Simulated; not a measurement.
## Single-point calculation of Cu3H6

The run: single-point calculation of Cu3H6, multiplicity 2. Method and program: UKS PBE0-D4/def2-SVP.

The geometry comes from this level: r2SCAN-D4/def2-SVPD.

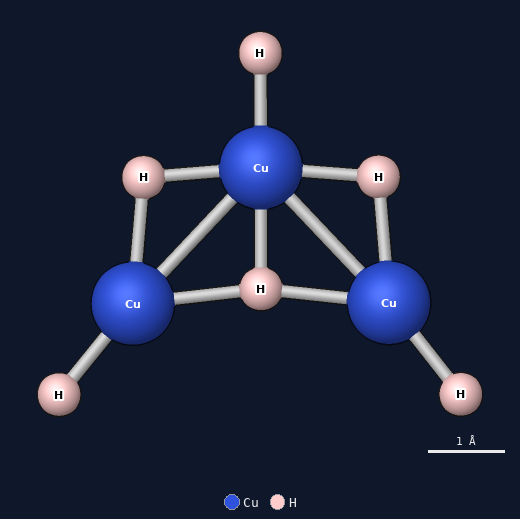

**Figure 1.** The input geometry (ball-and-stick view, seen at a tilt). Sticks mark near contacts. Bond lengths as drawn: Cu–Cu 2.47 Å and Cu–H 1.51 to 1.71 Å.

Input
```yaml
crystal:
  periodic: [false, false, false]
  atoms:
    - {symbol: Cu, position_ang: [-0.618523, 1.457440, -0.919230]}
    - {symbol: Cu, position_ang: [0.790738, 0.265240, 0.723124]}
    - {symbol: Cu, position_ang: [-0.357064, -1.799512, 0.005438]}
    - {symbol: H, position_ang: [-1.189779, -3.005312, -0.496036]}
    - {symbol: H, position_ang: [-0.321059, -0.130183, -0.361900]}
    - {symbol: H, position_ang: [-1.553368, 2.101509, -1.973255]}
    - {symbol: H, position_ang: [1.838235, 0.644068, 1.747370]}
    - {symbol: H, position_ang: [0.847567, -1.262601, 1.038182]}
    - {symbol: H, position_ang: [0.563254, 1.729371, 0.236315]}
basis:
  gaussian: {orbitals: def2-SVP}
magnetization: {spin_polarized: true, initial_magnetization: 1}
hamiltonian: {xc: pbe0, dispersion: d4}
output: {orbitals: {seedname: orbitals}}
```

Launch command:
```bash
dft run in.yaml --threads 4 --pin off --events-out ev --progress --plain --max-ram 3916MiB
```

Output
```
Functional definition: PBE0
  name "PBE0"
  cite "Adamo & Barone, J. Chem. Phys. 110, 6158 (1999) doi:10.1063/1.478522"
  cite "Perdew, Burke & Ernzerhof, Phys. Rev. Lett. 77, 3865 (1996) doi:10.1103/PhysRevLett.77.3865"
  parent pbe
  parameter a = 0.25
  parameter kappa = 0.804
  parameter beta = 0.06672455060314922
  exchange = (1 - a)*pbe_x(kappa = kappa, mu = beta*pi^2/3) + a*exact_x
  correlation = pbe_c(beta = beta)
1356 factors; integrals over basis functions are off by at most 1.3e-3 eV
mean field evaluation 1: about -133972.7950 eV, gradient 3.5e1 eV
mean field evaluation 2: about -133923.9849 eV, gradient 1.4e2 eV
mean field evaluation 4: about -133976.0852 eV, gradient 1.3e1 eV
mean field evaluation 8: about -133976.7837 eV, gradient 3.8e-1 eV
mean field evaluation 16: about -133976.9958 eV, gradient 2.2e-2 eV
mean field evaluation 32: about -133976.9958 eV, gradient 1.5e-4 eV
mean field evaluation 64: about -133976.9555 eV, gradient 2.9e0 eV
mean field -133977.05512672 eV, -4923.5659629973 hartree, gradient 2.6e-5 eV, S^2 0.758120; 12 other end points of the search recorded, 0 dependent functions left out
reference -133977.05518423 eV, -4923.5659651109 hartree; 47, 46 occupied and 76, 77 virtual orbitals, 1356 factors
Total energy: -133977.22983899 eV, -4923.5723835548 hartree
```

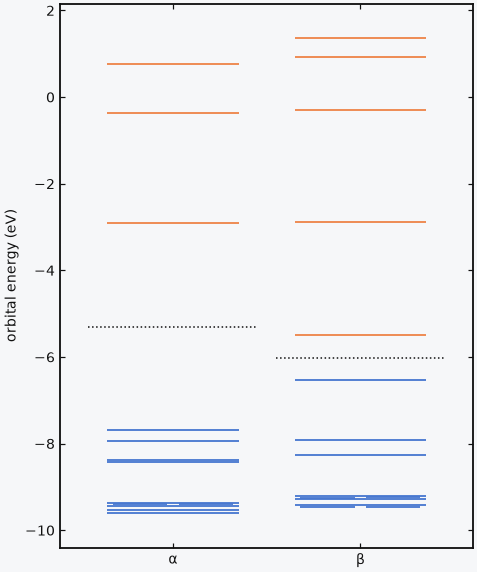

**Figure 2.** Orbital energies near the frontier for α and β spins; the dotted line parts filled from empty levels, and levels within 0.02 eV of each other stand side by side. α: highest filled −7.69 eV, lowest empty −2.91 eV, 4.78 eV apart; β: highest filled −6.52 eV, lowest empty −5.50 eV, 1.02 eV apart.

Key numbers

```csv
quantity,value
outcome,converged
total energy,−133977.2298 eV
mean-field energy,−133977.0552 eV
dispersion energy,−0.1747 eV
⟨S²⟩,0.758
SCF solution under orbital rotations,stable
HOMO (either spin),−6.52 eV
LUMO (either spin),−5.50 eV
hardware,"4 threads of Arm Neoverse V1, 23 GiB of memory available, shared host"
wall time,22 s (CPU time 85 s)
peak memory,0.5 GiB
```
